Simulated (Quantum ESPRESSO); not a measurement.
## Run report: In, relaxation of cell and atoms (part 1 of 2)

- system: In (I4/mmm, 1 atom in the cell)
- method: Kohn-Sham DFT of a periodic cell, rev-vdW-DF2, PseudoDojo 0.4.1 SR PBE standard, no spin polarisation (Quantum ESPRESSO 7.5)

The structure derives from an entry of the Crystallography Open Database.

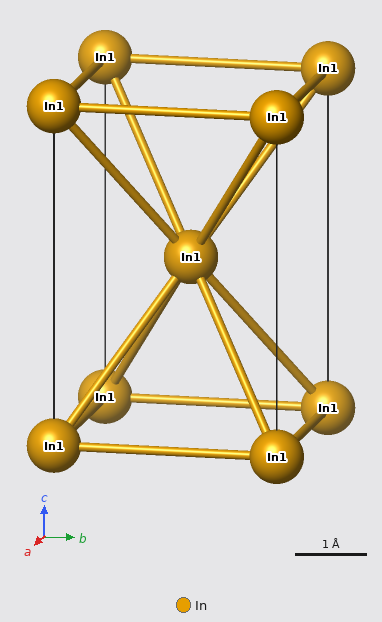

Fig. 1: The input geometry (ball-and-stick view of the cell 2 times as large as that of the calculation, set on its symmetry axes, seen slightly off an axis; atoms are numbered from 1 in the order of the input).

## Input
```
&CONTROL
  calculation = 'vc-relax'
  prefix = 'pwscf'
  outdir = './tmp'
  pseudo_dir = './pseudo'
  tprnfor = .true.
  tstress = .true.
  disk_io = 'low'
  nstep = 40
  forc_conv_thr = 0.0004
  etot_conv_thr = 1d-05
/
&SYSTEM
  ibrav = 0
  A = 3.37690644
  nat = 1
  ntyp = 1
  ecutwfc = 70
  nbnd = 12
  input_dft = 'vdw-df2-b86r'
  occupations = 'smearing'
  smearing = 'fd'
  degauss = 0.00367493
/
&ELECTRONS
  conv_thr = 2d-10
  electron_maxstep = 120
  mixing_beta = 0.5
/
&IONS
  ion_dynamics = 'bfgs'
/
&CELL
  cell_dynamics = 'bfgs'
  press = 0
  press_conv_thr = 0.3
/
ATOMIC_SPECIES
In   114.8180 In.upf
CELL_PARAMETERS alat
  -0.4813488407    0.4813488407    0.7325343606
   0.4813488407   -0.4813488407    0.7325343606
   0.4813488407    0.4813488407   -0.7325343606
ATOMIC_POSITIONS alat
In     0.0000000000    0.0000000000    0.0000000000
K_POINTS automatic
11 11 11 0 0 0
```

Hardware: 1 thread of Arm Neoverse V2, 24 GiB of memory available, shared host.

Launched with:
```bash
OMP_NUM_THREADS=1 pw.x -in pw.in > pw.out
```

## Log
```
This program is part of the open-source Quantum ESPRESSO suite
     for quantum simulation of materials; please cite
         "P. Giannozzi et al., J. Phys.:Condens. Matter 21 395502 (2009);
         "P. Giannozzi et al., J. Phys.:Condens. Matter 29 465901 (2017);
         "P. Giannozzi et al., J. Chem. Phys. 152 154105 (2020);
          URL
     in publications or presentations arising from this work. More details at

     IMPORTANT: XC functional enforced from input :
     Exchange-correlation= VDW-DF2-B86R
                           (   1   4  26   0   2   0   0)
     Any further DFT definition will be discarded
     Please, verify this is what you really want

     Message from routine setup:
     using ibrav=0 with symmetry is DISCOURAGED, use correct ibrav instead

     G-vector sticks info
     --------------------
     sticks:   dense  smooth     PW     G-vecs:    dense   smooth      PW
     Sum         891     891    281                13917    13917    2477

     Using Slab Decomposition

     bravais-lattice index     =            0
     lattice parameter (alat)  =       6.3814  a.u.
     unit-cell volume          =     176.4256 (a.u.)^3
     number of atoms/cell      =            1
     number of atomic types    =            1
     number of electrons       =        13.00
     number of Kohn-Sham states=           12
     kinetic-energy cutoff     =      70.0000  Ry
     charge density cutoff     =     280.0000  Ry
     scf convergence threshold =      2.0E-10
     mixing beta               =       0.5000
     number of iterations used =            8  plain     mixing
     energy convergence thresh.=      1.0E-05
     force convergence thresh. =      4.0E-04
     press convergence thresh. =      3.0E-01
     Exchange-correlation= VDW-DF2-B86R
                           (   1   4  26   0   2   0   0)
     nstep                     =           40

     celldm(1)=   6.381428  celldm(2)=   0.000000  celldm(3)=   0.000000
     celldm(4)=   0.000000  celldm(5)=   0.000000  celldm(6)=   0.000000

     crystal axes: (cart. coord. in units of alat)
               a(1) = (  -0.481349   0.481349   0.732534 )
               a(2) = (   0.481349  -0.481349   0.732534 )
               a(3) = (   0.481349   0.481349  -0.732534 )

     reciprocal axes: (cart. coord. in units 2 pi/alat)
               b(1) = ( -0.000000  1.038748  0.682562 )
               b(2) = (  1.038748 -0.000000  0.682562 )
               b(3) = (  1.038748  1.038748  0.000000 )

     PseudoPot. # 1 for In read from file:
     In.upf
     Pseudo is Norm-conserving + core correction, Zval = 13.0
     Generated using ONCVPSP code by D. R. Hamann
     Using radial grid of 1964 points,  6 beta functions with:
                l(1) =   0
                l(2) =   0
                l(3) =   1
                l(4) =   1
                l(5) =   2
                l(6) =   2

     atomic species   valence    mass     pseudopotential
     In               13.00   114.81800     In( 1.00)

     16 Sym. Ops., with inversion, found

   Cartesian axes

     site n.     atom                  positions (alat units)
         1        In     tau(   1) = (   0.0000000   0.0000000   0.0000000  )

     number of k points=   126  Fermi-Dirac smearing, width (Ry)=  0.0037

     Number of k-points >= 100: set verbosity='high' to print them.

     Dense  grid:    13917 G-vectors     FFT dimensions: (  36,  36,  36)

     Initial potential from superposition of free atoms

     starting charge      12.9961, renormalised to      13.0000

     %%%%%%%%%%%%%%%%%%%%%%%%%%%%%%%%%%%%%%%%%%%%%%%%%%%%%%%%%%%%%%%%%%%%%%%%
     %                                                                      %
     % You are using vdW-DF, which was implemented by the Thonhauser group. %
     % Please cite the following two papers that made this development      %
     % possible and the two reviews that describe the various versions:     %
     %                                                                      %
     %   T. Thonhauser et al., PRL 115, 136402 (2015).                      %
     %   T. Thonhauser et al., PRB 76, 125112 (2007).                       %
     %   K. Berland et al., Rep. Prog. Phys. 78, 066501 (2015).             %
     %   D.C. Langreth et al., J. Phys.: Condens. Matter 21, 084203 (2009). %
     %                                                                      %
     % If you are calculating stress with vdW-DF, please also cite:         %
     %                                                                      %
     %   R. Sabatini et al., J. Phys.: Condens. Matter 24, 424209 (2012).   %
     %                                                                      %
     %%%%%%%%%%%%%%%%%%%%%%%%%%%%%%%%%%%%%%%%%%%%%%%%%%%%%%%%%%%%%%%%%%%%%%%%

     %%%%%%%%%%%%%%%%%%%%%%%%%%%%%%%%%%%%%%%%%%%%%%%%%%%%%%%%%%%%%%%%%%%%%%%%
     %                                                                      %
     %  vdW-DF NEWS:                                                        %
     %                                                                      %
     %  * vdW-DF3 is now available. DOI: 10.1021/acs.jctc.0c00471           %
     %    use with input_dft = 'vdW-DF3-opt1' or 'vdW-DF3-opt2'             %
     %                                                                      %
     %  * Unscreened and range-separated hybrid vdW-DF-cx functionals       %
     %    DOI: 10.1063/1.4986522 and 10.1088/1361-648X/ac2ad2               %
     %    use with input_dft = 'vdW-DF-cx0'    and 'vdW-DF-ahcx'            %
     %  * Unscreened and range-separated hybrid vdW-DF2-b86r functionals    %
     %    DOI: 10.1063/1.4986522 and DOI: 10.1103/PhysRevX.12.041003        %
     %    use with input_dft = 'vdW-DF2-br0' and 'vdW-DF2-ahbr'             %
     %                                                                      %
     %%%%%%%%%%%%%%%%%%%%%%%%%%%%%%%%%%%%%%%%%%%%%%%%%%%%%%%%%%%%%%%%%%%%%%%%

     Starting wfcs are    9 randomized atomic wfcs +    3 random wfcs

     Self-consistent Calculation

     iteration #  1     ecut=    70.00 Ry     beta= 0.50
     Davidson diagonalization with overlap
     ethr =  1.00E-02,  avg # of iterations =  4.9

     Threshold (ethr) on eigenvalues was too large:
     Diagonalizing with lowered threshold

     Davidson diagonalization with overlap
     ethr =  6.19E-05,  avg # of iterations =  5.4

     total energy              =    -132.90212739 Ry
     estimated scf accuracy    <       0.00862188 Ry

     iteration #  2     ecut=    70.00 Ry     beta= 0.50
     Davidson diagonalization with overlap
     ethr =  6.63E-05,  avg # of iterations =  2.0

     total energy              =    -132.90367108 Ry
     estimated scf accuracy    <       0.00026510 Ry

     iteration #  3     ecut=    70.00 Ry     beta= 0.50
     Davidson diagonalization with overlap
     c_bands:  1 eigenvalues not converged
     c_bands:  1 eigenvalues not converged
     c_bands:  1 eigenvalues not converged
     ethr =  2.04E-06,  avg # of iterations =  5.1

     total energy              =    -132.90372570 Ry
     estimated scf accuracy    <       0.00004298 Ry

     iteration #  4     ecut=    70.00 Ry     beta= 0.50
     Davidson diagonalization with overlap
     c_bands:  1 eigenvalues not converged
     ethr =  3.31E-07,  avg # of iterations =  1.9

     total energy              =    -132.90372866 Ry
     estimated scf accuracy    <       0.00000074 Ry

     iteration #  5     ecut=    70.00 Ry     beta= 0.50
     Davidson diagonalization with overlap
     ethr =  5.67E-09,  avg # of iterations =  3.6

     total energy              =    -132.90372901 Ry
     estimated scf accuracy    <       0.00000006 Ry

     iteration #  6     ecut=    70.00 Ry     beta= 0.50
     Davidson diagonalization with overlap
     ethr =  4.35E-10,  avg # of iterations =  2.7

     total energy              =    -132.90372901 Ry
     estimated scf accuracy    <       0.00000002 Ry

     iteration #  7     ecut=    70.00 Ry     beta= 0.50
     Davidson diagonalization with overlap
     ethr =  1.16E-10,  avg # of iterations =  2.1

     End of self-consistent calculation

     Number of k-points >= 100: set verbosity='high' to print the bands.

     the Fermi energy is    10.4643 ev

!    total energy              =    -132.90372902 Ry
     estimated scf accuracy    <          8.7E-11 Ry
     smearing contrib. (-TS)   =      -0.00029314 Ry
     internal energy E=F+TS    =    -132.90343588 Ry

     The total energy is F=E-TS. E is the sum of the following terms:
     one-electron contribution =     -33.26156465 Ry
     hartree contribution      =      27.42162669 Ry
     xc contribution           =     -40.04351765 Ry
     ewald contribution        =     -87.01998026 Ry

     convergence has been achieved in   7 iterations

     Forces acting on atoms (cartesian axes, Ry/au):

     atom    1 type  1   force =     0.00000000    0.00000000    0.00000000

     Total force =     0.000000     Total SCF correction =     0.000000

     Computing stress (Cartesian axis) and pressure

          total   stress  (Ry/bohr**3)                   (kbar)     P=       13.55
   0.00009624  -0.00000000  -0.00000000           14.16       -0.00       -0.00
  -0.00000000   0.00009624  -0.00000000           -0.00       14.16       -0.00
  -0.00000000   0.00000000   0.00008383           -0.00        0.00       12.33

     BFGS Geometry Optimization
     Energy error            =      1.1E-04 Ry
     Gradient error          =      0.0E+00 Ry/Bohr
     Cell gradient error     =      1.4E+01 kbar

     number of scf cycles    =   1
     number of bfgs steps    =   0

     enthalpy           new  =    -132.9037290177 Ry

     new trust radius        =       0.0063915285 bohr
     new conv_thr            =       0.0000000002 Ry

     new unit-cell volume =    177.64708 a.u.^3 (    26.32458 Ang^3 )
     density =      7.24265 g/cm^3

CELL_PARAMETERS (alat=  6.38142832)
  -0.482506962   0.482506962   0.734069576
   0.482506962  -0.482506962   0.734069576
   0.482506962   0.482506962  -0.734069576

ATOMIC_POSITIONS (alat)
In               0.0000000000        0.0000000000        0.0000000000

     NEW-OLD atomic charge density approx. for the potential
     New effective cutoffs (rho, wfc):  278.07   69.70

     Self-consistent Calculation

     iteration #  1     ecut=    70.00 Ry     beta= 0.50
     Davidson diagonalization with overlap
     ethr =  1.00E-06,  avg # of iterations =  3.0

     Threshold (ethr) on eigenvalues was too large:
     Diagonalizing with lowered threshold

     Davidson diagonalization with overlap
     ethr =  8.65E-10,  avg # of iterations =  4.9

     total energy              =    -132.90382975 Ry
     estimated scf accuracy    <       0.00000021 Ry

     iteration #  2     ecut=    70.00 Ry     beta= 0.50
     Davidson diagonalization with overlap
     ethr =  1.61E-09,  avg # of iterations =  2.0

     total energy              =    -132.90382978 Ry
     estimated scf accuracy    <       0.00000001 Ry

     iteration #  3     ecut=    70.00 Ry     beta= 0.50
     Davidson diagonalization with overlap
     ethr =  9.61E-11,  avg # of iterations =  2.2

     total energy              =    -132.90382978 Ry
     estimated scf accuracy    <          1.9E-09 Ry

[... 83 further cycles ...]
     iteration #  4     ecut=    70.00 Ry     beta= 0.50
     Davidson diagonalization with overlap
     ethr =  2.39E-12,  avg # of iterations =  2.7
```

Cost: the rev-vdW-DF2 cell relaxation behind this took 8.3 min of wall time on one thread of Arm Neoverse V2. The machine was shared with other jobs.
